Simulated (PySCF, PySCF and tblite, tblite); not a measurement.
# C10H14O3S: conformers and averaged spectra, part 2 of 3

PySCF and tblite. Atoms count from 0. The steps go on from the part before.

## (5) Shieldings, conformer 1: PBE0/6-31G*

What the job is given:

```
{"job": {"xc": "PBE0", "basis": "6-31G*", "kind": "nmr", "pop": true}, "charge": 0, "multiplicity": 1}
C     -4.700518    -0.895994    -0.351416
C     -3.305008    -0.422905    -0.085336
C     -2.890744     0.820569    -0.557896
C     -1.606358     1.273746    -0.318400
C     -0.735906     0.477387     0.398200
S      0.935609     1.021750     0.651993
O      1.502507     0.396851     1.811511
O      1.009179     2.448202     0.566513
O      1.543139     0.365225    -0.692153
C      2.934804     0.036843    -0.783291
C      3.212859    -1.282785    -0.070356
C      3.803201     1.166603    -0.245310
C     -1.121049    -0.756058     0.879678
C     -2.409091    -1.203251     0.637316
H     -4.923030    -0.842178    -1.415527
H     -4.837753    -1.919893    -0.015014
H     -5.416803    -0.261250     0.168800
H     -3.583143     1.432496    -1.117291
H     -1.262299     2.233981    -0.667129
H      3.098860    -0.080450    -1.863428
H      4.255135    -1.560702    -0.203300
H      2.580689    -2.067991    -0.478514
H      2.998967    -1.172192     0.989007
H      3.646978     1.267242     0.825501
H      3.530459     2.105568    -0.720452
H      4.851515     0.954154    -0.441044
H     -0.411382    -1.340549     1.443002
H     -2.721718    -2.167062     1.011300
```

Output:

```text
coarse grid: 24424 points
cycle   1  E = -1012.2838646118  dE =  3.064e+00  |g| = 1.202e+00  |ddm| = 5.375e+00
cycle   2  E = -1011.8136638078  dE =  4.702e-01  |g| = 1.996e+00  |ddm| = 2.894e+00
cycle   3  E = -1012.5497282740  dE = -7.361e-01  |g| = 3.006e-01  |ddm| = 2.070e+00
cycle   4  E = -1012.5689239398  dE = -1.920e-02  |g| = 9.304e-02  |ddm| = 3.825e-01
cycle   5  E = -1012.5705323884  dE = -1.608e-03  |g| = 3.309e-02  |ddm| = 1.001e-01
cycle   6  E = -1012.5707953572  dE = -2.630e-04  |g| = 5.459e-03  |ddm| = 3.642e-02
cycle   7  E = -1012.5708022894  dE = -6.932e-06  |g| = 1.914e-03  |ddm| = 7.679e-03
final grid: 232664 points
cycle   8  E = -1012.4363354259  dE = -4.904e-05  |g| = 1.226e-02  |ddm| = 3.998e-02
cycle   9  E = -1012.4363186701  dE =  1.676e-05  |g| = 1.493e-02  |ddm| = 2.963e-02
cycle  10  E = -1012.4363742819  dE = -5.561e-05  |g| = 1.660e-03  |ddm| = 1.678e-02
cycle  11  E = -1012.4363749160  dE = -6.341e-07  |g| = 3.491e-04  |ddm| = 1.853e-03
cycle  12  E = -1012.4363749423  dE = -2.630e-08  |g| = 1.626e-04  |ddm| = 4.698e-04
cycle  13  E = -1012.4363749483  dE = -6.019e-09  |g| = 4.818e-05  |ddm| = 1.987e-04
cycle  14  E = -1012.4363749488  dE = -4.643e-10  |g| = 1.712e-05  |ddm| = 6.105e-05
converged SCF energy = -1012.4363749488

GIAO shielding tensors (ppm)
atom      isotropic    diamagn.    paramagn.     s11        s22        s33       span
  0 C      173.398     249.249     -75.851    154.112    169.034    197.047     42.934
  1 C       58.982     251.997    -193.015    -31.644     22.170    186.420    218.064
  2 C       73.488     259.423    -185.935    -16.443     59.269    177.639    194.082
  3 C       74.363     263.011    -188.648    -14.810     50.141    187.757    202.566
  4 C       63.157     273.332    -210.176     -2.063     47.044    144.490    146.553
  5 S      252.376    1054.192    -801.816    117.031    213.703    426.395    309.364
  6 O      145.052     400.782    -255.730    107.055    153.457    174.643     67.588
  7 O      133.383     398.466    -265.082     93.947    130.835    175.368     81.422
  8 O      133.507     411.711    -278.205     48.106    119.861    232.553    184.448
  9 C      123.525     232.822    -109.296     90.564    109.889    170.123     79.558
 10 C      173.848     251.640     -77.792    155.623    173.111    192.810     37.187
 11 C      173.123     250.083     -76.960    158.487    170.918    189.964     31.477
 12 C       74.610     264.581    -189.972    -12.935     49.376    187.388    200.323
 13 C       73.182     260.810    -187.628    -16.695     64.536    171.705    188.399
 14 H       29.817      28.109       1.709     25.015     29.154     35.283     10.268
 15 H       30.392      27.528       2.864     25.260     30.461     35.455     10.195
 16 H       29.757      26.391       3.366     25.389     28.404     35.479     10.090
 17 H       24.949      30.167      -5.218     20.662     24.728     29.458      8.796
 18 H       24.589      33.698      -9.108     19.768     23.735     30.265     10.498
 19 H       27.812      30.532      -2.720     24.704     26.470     32.262      7.557
 20 H       31.602      30.951       0.651     26.930     29.655     38.223     11.293
 21 H       30.965      32.558      -1.593     27.156     29.678     36.061      8.905
 22 H       29.560      31.512      -1.953     24.818     31.374     32.488      7.670
 23 H       29.806      28.266       1.540     25.881     31.718     31.818      5.937
 24 H       30.202      29.148       1.054     25.704     29.673     35.230      9.525
 25 H       31.317      28.901       2.416     26.848     29.021     38.083     11.235
 26 H       24.623      35.825     -11.202     20.111     23.448     30.311     10.199
 27 H       25.040      31.441      -6.401     20.948     24.820     29.354      8.406
```

Run time: 63 s. Hardware: 1 thread of Arm Neoverse V2, shared host; peak memory 1.2 GiB.

In short: HOMO -7.41 eV, LUMO -0.77 eV; dipole 4.03 D.

## (6) Shieldings, conformer 2: PBE0/6-31G*

What the job is given:

```
{"job": {"xc": "PBE0", "basis": "6-31G*", "kind": "nmr", "pop": false}, "charge": 0, "multiplicity": 1}
C     -4.803250    -0.000177    -0.039502
C     -3.350186     0.231948    -0.316657
C     -2.678132    -0.563328    -1.241677
C     -1.340585    -0.344673    -1.518762
C     -0.677826     0.676136    -0.868241
S      1.052632     0.917380    -1.179487
O      1.425866     2.265037    -0.874132
O      1.421546     0.396948    -2.462870
O      1.613687    -0.083092    -0.044392
C      2.892928    -0.673676    -0.289968
C      3.028132    -1.880950     0.629264
C      3.993554     0.356077    -0.063752
C     -1.319280     1.479446     0.051134
C     -2.657731     1.254506     0.324421
H     -5.094585     0.436054     0.912179
H     -5.406183     0.459454    -0.822776
H     -5.029188    -1.063880    -0.026493
H     -3.209636    -1.357707    -1.745023
H     -0.800688    -0.941924    -2.235933
H      2.900896    -0.990725    -1.341591
H      2.991941    -1.559889     1.666991
H      3.975235    -2.378597     0.440451
H      2.215358    -2.580206     0.453318
H      4.961617    -0.071752    -0.311009
H      3.995835     0.675618     0.975884
H      3.810195     1.223521    -0.692652
H     -0.761906     2.268400     0.529382
H     -3.171145     1.877408     1.042089
```

Output:

```text
coarse grid: 24424 points
cycle   1  E = -1012.2855851616  dE =  3.061e+00  |g| = 1.206e+00  |ddm| = 5.372e+00
cycle   2  E = -1011.8019095782  dE =  4.837e-01  |g| = 2.016e+00  |ddm| = 2.907e+00
cycle   3  E = -1012.5541629314  dE = -7.523e-01  |g| = 2.923e-01  |ddm| = 2.068e+00
cycle   4  E = -1012.5722950573  dE = -1.813e-02  |g| = 9.510e-02  |ddm| = 3.818e-01
cycle   5  E = -1012.5740163477  dE = -1.721e-03  |g| = 3.203e-02  |ddm| = 1.021e-01
cycle   6  E = -1012.5742626484  dE = -2.463e-04  |g| = 5.522e-03  |ddm| = 3.599e-02
cycle   7  E = -1012.5742697943  dE = -7.146e-06  |g| = 1.842e-03  |ddm| = 7.749e-03
final grid: 232664 points
cycle   8  E = -1012.4403875977  dE = -4.726e-05  |g| = 1.275e-02  |ddm| = 3.883e-02
cycle   9  E = -1012.4403686599  dE =  1.894e-05  |g| = 1.573e-02  |ddm| = 3.059e-02
cycle  10  E = -1012.4404292588  dE = -6.060e-05  |g| = 1.674e-03  |ddm| = 1.745e-02
cycle  11  E = -1012.4404298630  dE = -6.042e-07  |g| = 3.786e-04  |ddm| = 1.815e-03
cycle  12  E = -1012.4404298900  dE = -2.703e-08  |g| = 1.811e-04  |ddm| = 5.052e-04
cycle  13  E = -1012.4404298965  dE = -6.514e-09  |g| = 4.848e-05  |ddm| = 2.005e-04
cycle  14  E = -1012.4404298970  dE = -4.297e-10  |g| = 1.610e-05  |ddm| = 5.808e-05
converged SCF energy = -1012.4404298970

GIAO shielding tensors (ppm)
atom      isotropic    diamagn.    paramagn.     s11        s22        s33       span
  0 C      173.286     249.207     -75.921    153.798    169.276    196.783     42.985
  1 C       58.722     252.113    -193.392    -31.897     21.583    186.479    218.376
  2 C       73.363     259.888    -186.525    -16.826     60.603    176.312    193.138
  3 C       74.836     263.566    -188.730    -13.547     50.470    187.585    201.132
  4 C       64.003     273.064    -209.062     -1.411     48.798    144.622    146.033
  5 S      255.589    1053.823    -798.234    119.540    221.866    425.362    305.822
  6 O      141.666     398.336    -256.670    108.106    143.250    173.642     65.535
  7 O      163.819     397.734    -233.916    124.238    169.158    198.060     73.821
  8 O      134.118     413.474    -279.356     37.305    112.421    252.628    215.323
  9 C      130.960     234.519    -103.559     95.650    125.051    172.180     76.530
 10 C      173.756     251.247     -77.492    157.261    168.432    195.575     38.314
 11 C      171.251     249.728     -78.478    155.157    166.131    192.465     37.308
 12 C       73.536     263.781    -190.246    -16.317     49.428    187.496    203.812
 13 C       73.218     260.159    -186.941    -16.337     62.554    173.436    189.773
 14 H       30.234      27.991       2.243     25.078     30.232     35.393     10.315
 15 H       29.755      25.811       3.944     26.172     27.501     35.590      9.418
 16 H       29.977      28.488       1.489     24.879     29.823     35.230     10.351
 17 H       24.966      30.788      -5.822     20.759     24.664     29.476      8.717
 18 H       24.624      34.525      -9.902     19.971     23.426     30.474     10.504
 19 H       27.174      30.823      -3.650     23.749     28.001     29.771      6.023
 20 H       31.209      32.424      -1.215     28.174     29.637     35.815      7.640
 21 H       31.360      30.908       0.451     27.244     28.967     37.867     10.623
 22 H       31.194      32.736      -1.542     26.472     30.276     36.835     10.363
 23 H       31.407      29.262       2.144     27.293     28.805     38.122     10.829
 24 H       31.042      30.680       0.363     28.615     28.986     35.525      6.910
 25 H       30.129      28.412       1.717     24.496     31.967     33.925      9.429
 26 H       24.563      34.748     -10.186     19.965     23.504     30.219     10.254
 27 H       25.008      30.891      -5.882     20.892     24.869     29.265      8.372
```

Run time: 61 s. Hardware: 1 thread of Arm Neoverse V2, shared host; peak memory 1.2 GiB.

This run: HOMO -7.43 eV, LUMO -0.78 eV; dipole 4.21 D.

## (7) Shieldings, conformer 3: PBE0/6-31G*

What the job is given:

```
{"job": {"xc": "PBE0", "basis": "6-31G*", "kind": "nmr", "pop": false}, "charge": 0, "multiplicity": 1}
C      4.023305    -0.526957    -1.487218
C      2.788621     0.006844    -0.829901
C      1.922867     0.838387    -1.537458
C      0.788150     1.349767    -0.934814
C      0.522590     1.028461     0.381288
S     -0.972793     1.660806     1.115910
O     -1.127457     3.041393     0.798400
O     -1.040574     1.246671     2.486292
O     -2.082698     0.881280     0.257779
C     -2.256918    -0.500662     0.566720
C     -2.542714    -1.238393    -0.736491
C     -3.377172    -0.658739     1.587374
C      1.364282     0.210910     1.105356
C      2.498763    -0.299060     0.495294
H      4.791498     0.245870    -1.512072
H      4.418078    -1.380831    -0.943224
H      3.817294    -0.823713    -2.513121
H      2.144097     1.082749    -2.566063
H      0.103380     1.997454    -1.458198
H     -1.316496    -0.866965     1.002067
H     -3.453158    -0.849084    -1.183573
H     -2.664158    -2.299937    -0.539996
H     -1.722663    -1.096151    -1.435854
H     -3.116170    -0.109507     2.487965
H     -3.515028    -1.708825     1.831455
H     -4.302798    -0.256828     1.183322
H      1.122242    -0.006758     2.133745
H      3.164728    -0.940828     1.052885
```

Output:

```text
coarse grid: 24424 points
cycle   1  E = -1012.2833537773  dE =  3.087e+00  |g| = 1.210e+00  |ddm| = 5.378e+00
cycle   2  E = -1011.7619531465  dE =  5.214e-01  |g| = 2.069e+00  |ddm| = 2.943e+00
cycle   3  E = -1012.5560503974  dE = -7.941e-01  |g| = 2.760e-01  |ddm| = 2.111e+00
cycle   4  E = -1012.5724835348  dE = -1.643e-02  |g| = 9.497e-02  |ddm| = 3.710e-01
cycle   5  E = -1012.5742572444  dE = -1.774e-03  |g| = 3.417e-02  |ddm| = 1.085e-01
cycle   6  E = -1012.5745455542  dE = -2.883e-04  |g| = 5.973e-03  |ddm| = 3.969e-02
cycle   7  E = -1012.5745539353  dE = -8.381e-06  |g| = 2.105e-03  |ddm| = 8.604e-03
final grid: 232664 points
cycle   8  E = -1012.4402218807  dE = -4.464e-05  |g| = 1.334e-02  |ddm| = 4.130e-02
cycle   9  E = -1012.4401929522  dE =  2.893e-05  |g| = 1.757e-02  |ddm| = 3.247e-02
cycle  10  E = -1012.4402658739  dE = -7.292e-05  |g| = 2.647e-03  |ddm| = 1.926e-02
cycle  11  E = -1012.4402673442  dE = -1.470e-06  |g| = 4.816e-04  |ddm| = 2.779e-03
cycle  12  E = -1012.4402673842  dE = -4.008e-08  |g| = 2.005e-04  |ddm| = 6.145e-04
cycle  13  E = -1012.4402673919  dE = -7.705e-09  |g| = 4.075e-05  |ddm| = 1.984e-04
cycle  14  E = -1012.4402673922  dE = -3.038e-10  |g| = 1.585e-05  |ddm| = 5.301e-05
converged SCF energy = -1012.4402673922

GIAO shielding tensors (ppm)
atom      isotropic    diamagn.    paramagn.     s11        s22        s33       span
  0 C      173.295     250.028     -76.733    153.849    169.194    196.841     42.991
  1 C       58.921     252.570    -193.648    -31.306     21.575    186.496    217.802
  2 C       72.545     260.473    -187.929    -18.676     59.397    176.912    195.588
  3 C       73.865     263.437    -189.573    -15.735     49.386    187.943    203.679
  4 C       64.511     273.185    -208.673     -1.702     50.385    144.850    146.552
  5 S      259.206    1051.658    -792.451    115.882    233.706    428.031    312.148
  6 O      146.241     394.823    -248.582    122.210    146.312    170.202     47.992
  7 O      165.213     399.478    -234.265    131.863    168.943    194.833     62.970
  8 O      143.438     403.587    -260.149     47.382    118.059    264.874    217.493
  9 C      129.018     246.149    -117.131     95.476    123.893    167.686     72.210
 10 C      174.019     252.939     -78.920    157.157    169.725    195.175     38.018
 11 C      172.378     250.085     -77.707    155.217    166.768    195.150     39.932
 12 C       74.011     263.964    -189.953    -16.032     51.797    186.269    202.302
 13 C       74.096     260.760    -186.663    -15.234     64.243    173.279    188.513
 14 H       29.722      26.592       3.131     25.980     27.537     35.650      9.670
 15 H       30.248      28.731       1.518     25.138     30.261     35.347     10.208
 16 H       29.947      29.285       0.662     24.932     29.704     35.206     10.274
 17 H       24.896      31.294      -6.398     20.834     24.556     29.297      8.463
 18 H       24.505      33.993      -9.488     20.407     23.029     30.078      9.672
 19 H       28.377      36.966      -8.590     24.814     28.310     32.006      7.192
 20 H       31.307      32.800      -1.494     28.111     29.236     36.574      8.463
 21 H       31.777      33.124      -1.346     27.986     29.214     38.132     10.147
 22 H       31.678      35.015      -3.338     25.781     32.828     36.425     10.645
 23 H       30.130      29.828       0.302     24.309     31.638     34.443     10.135
 24 H       31.569      30.606       0.962     27.636     28.885     38.185     10.550
 25 H       31.111      30.297       0.815     27.938     29.099     36.297      8.359
 26 H       24.606      34.392      -9.786     20.350     23.512     29.956      9.606
 27 H       25.036      31.377      -6.341     20.938     24.944     29.226      8.288
```

Run time: 62 s. Hardware: 1 thread of Arm Neoverse V2, shared host; peak memory 1.2 GiB.

This run: HOMO -7.48 eV, LUMO -0.83 eV; dipole 5.89 D.

## (8) The ensemble: properties at PBE0/6-31G*

What the job is given:

```
{"job": {"study": "conf", "smiles": "Cc1ccc(S(=O)(=O)OC(C)C)cc1", "search": {"seed": 7386, "n_embed": 150, "ff_keep": 22, "window": 3.0, "nmax": 9, "temps": [250, 273.15, 298.15, 323.15, 373.15], "t_ref": 298.15, "order": 0.0005}, "level": {"nmr": {"xc": "PBE0", "basis": "6-31G*"}}, "kind": "conf"}, "charge": 0, "multiplicity": 1}
C      4.023305    -0.526957    -1.487218
C      2.788621     0.006844    -0.829901
C      1.922867     0.838387    -1.537458
C      0.788150     1.349767    -0.934814
C      0.522590     1.028461     0.381288
S     -0.972793     1.660806     1.115910
O     -1.127457     3.041393     0.798400
O     -1.040574     1.246671     2.486292
O     -2.082698     0.881280     0.257779
C     -2.256918    -0.500662     0.566720
C     -2.542714    -1.238393    -0.736491
C     -3.377172    -0.658739     1.587374
C      1.364282     0.210910     1.105356
C      2.498763    -0.299060     0.495294
H      4.791498     0.245870    -1.512072
H      4.418078    -1.380831    -0.943224
H      3.817294    -0.823713    -2.513121
H      2.144097     1.082749    -2.566063
H      0.103380     1.997454    -1.458198
H     -1.316496    -0.866965     1.002067
H     -3.453158    -0.849084    -1.183573
H     -2.664158    -2.299937    -0.539996
H     -1.722663    -1.096151    -1.435854
H     -3.116170    -0.109507     2.487965
H     -3.515028    -1.708825     1.831455
H     -4.302798    -0.256828     1.183322
H      1.122242    -0.006758     2.133745
H      3.164728    -0.940828     1.052885
```

Output:

```text
conformer  sym    E(xTB)   E(DFT)   G(298.15 K)  weight  dipole/D
    1     C1      0.000    2.607    2.362   0.0107    4.027
    2     C1      0.208    0.623    0.194   0.4146    4.208
    3     C1      0.019    0.000    0.000   0.5747    5.887

mean shielding (ppm) by class
class atoms           250 K   273.15 K   298.15 K   323.15 K   373.15 K
  0 C  0            173.292    173.292    173.292    173.292    173.293
  1 C  1             58.846     58.842     58.839     58.837     58.833
  2 C  2,13          73.309     73.309     73.308     73.308     73.307
  3 C  3,12          74.035     74.041     74.047     74.052     74.062
  4 C  4             64.312     64.299     64.286     64.274     64.251
  5 S  5            257.803    257.717    257.634    257.558    257.422
  6 O  6,7          154.514    154.417    154.314     154.21    154.001
  7 O  8             139.86    139.658    139.468    139.302     139.02
  8 C  9            129.726     129.75    129.765    129.771    129.762
  9 C  10,11        172.937    172.924    172.913    172.905    172.893
 10 H  14,15,16      29.979     29.979      29.98      29.98      29.98
 11 H  17,27         24.974     24.975     24.975     24.976     24.976
 12 H  18,26          24.57     24.571     24.572     24.572     24.573
 13 H  19            27.918     27.894     27.872     27.853     27.823
 14 H  20,21,22      31.181     31.175      31.17     31.164     31.154
```

Hardware: 1 thread of Arm Neoverse V2, shared host.

The search (ETKDG and KDG, MMFF94s, GFN2-xTB) embedded 150 structures, kept 6 distinct ones after the force field and 3 after xTB; 3 were carried on (window 3.0 kcal/mol at the search's own energies). Energies: PBE0/6-31G* with D3(BJ).

Conformer by conformer (298 K):

```tsv
no.	group	mirror pair	ΔE xTB	ΔE DFT	ΔG	weight (%)	μ (D)	C3–C4–S5–O8 (°)	O6–S5–O8–C9 (°)	S5–O8–C9–C10 (°)	A, B, C (GHz)
1	C1	yes	0.00	2.61	2.36	1.1	4.03	-89	-41	80	1.49, 0.34, 0.32
2	C1	yes	0.21	0.62	0.19	41.5	4.21	-88	-93	-162	1.36, 0.33, 0.31
3	C1	yes	0.02	0.00	0.00	57.5	5.89	66	-171	-144	1.06, 0.40, 0.36
```

Energies in kcal/mol. ΔG holds xTB vibrations and rotation, symmetry numbers and mirror pairs.

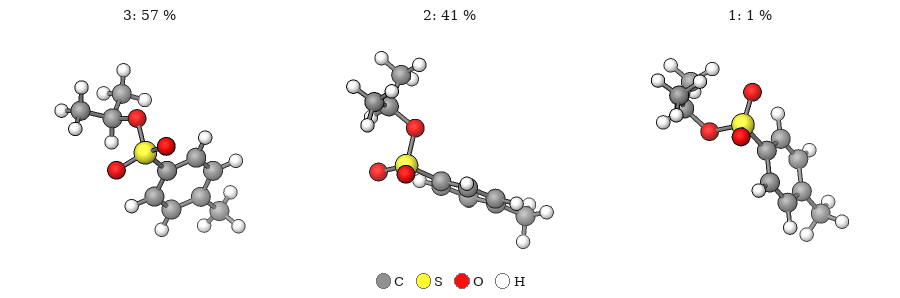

Conformers, most populated first.

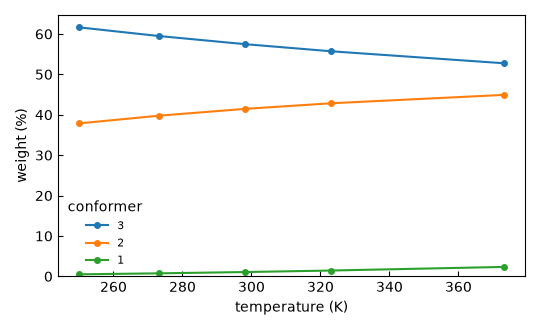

Weights against temperature.

How the weights hang on the way they are made:

```tsv
scheme	3	2	1	mean μ (D)
DFT free energy	57	41	1	5.17
DFT energy, symmetry counted	73	26	1	5.44
DFT energy alone	73	26	1	5.44
xTB energy, symmetry counted	36	26	37	4.75
xTB free energy	25	37	38	4.55
lowest conformer only	100	0	0	5.89
equal weights	33	33	33	4.71
conformers found from three starts alone	0	100	0	4.21
```

Shifts against references run at the same level ($^{1}$H TMS 32.41, $^{13}$C TMS 196.4, $^{17}$O H2O 326.0 ppm of shielding), by class of atoms, at 298 K:

```tsv
atoms	environment	no. 3	no. 2	no. 1	average	measured
C1	substituted aromatic carbon	137.5	137.7	137.4	137.5	–
C4	aromatic carbon bearing sulfur	131.9	132.4	133.2	132.1	–
C2, C13	aromatic CH	123.1	123.1	123.1	123.1	–
C3, C12	aromatic CH	122.5	122.2	121.9	122.3	–
C9	sp3 CH bonded to O	67.4	65.4	72.9	66.6	–
C10, C11	methyl carbon	23.2	23.9	22.9	23.5	–
C0	methyl carbon on an aromatic ring	23.1	23.1	23.0	23.1	–
H18, H26	hydrogen on an aromatic CH	7.86	7.82	7.81	7.84	–
H17, H27	hydrogen on an aromatic CH	7.45	7.43	7.42	7.44	–
H19	hydrogen on an sp3 CH bonded to O	4.04	5.24	4.60	4.54	4.70
H14, H15, H16	hydrogen on a methyl carbon on an aromatic ring	2.44	2.42	2.42	2.43	–
H20, H21, H22 and 3 more	hydrogen on a methyl carbon	1.15	1.36	1.84	1.24	1.25
S5	sulfonyl sulfur	259 (σ)	256 (σ)	252 (σ)	258 (σ)	–
O8	oxygen bonded to C, S	182.5	191.8	192.4	186.5	–
O6, O7	S=O oxygen	170.2	173.2	186.7	171.6	–
```

Measured: solution, not stated per compound (mostly CDCl3 or CCl4); Pretsch, Buehlmann, Badertscher, Structure Determination of Organic Compounds, 4th ed. (2009).

Effective distances for nuclear Overhauser effects, ⟨r⁻⁶⟩^(−1/6) over all pairs of two classes (Å): H19···H20 2.60; H17···H18 2.79; H14···H17 2.81; H18···H19 3.35.

[end of part 2 of 3]
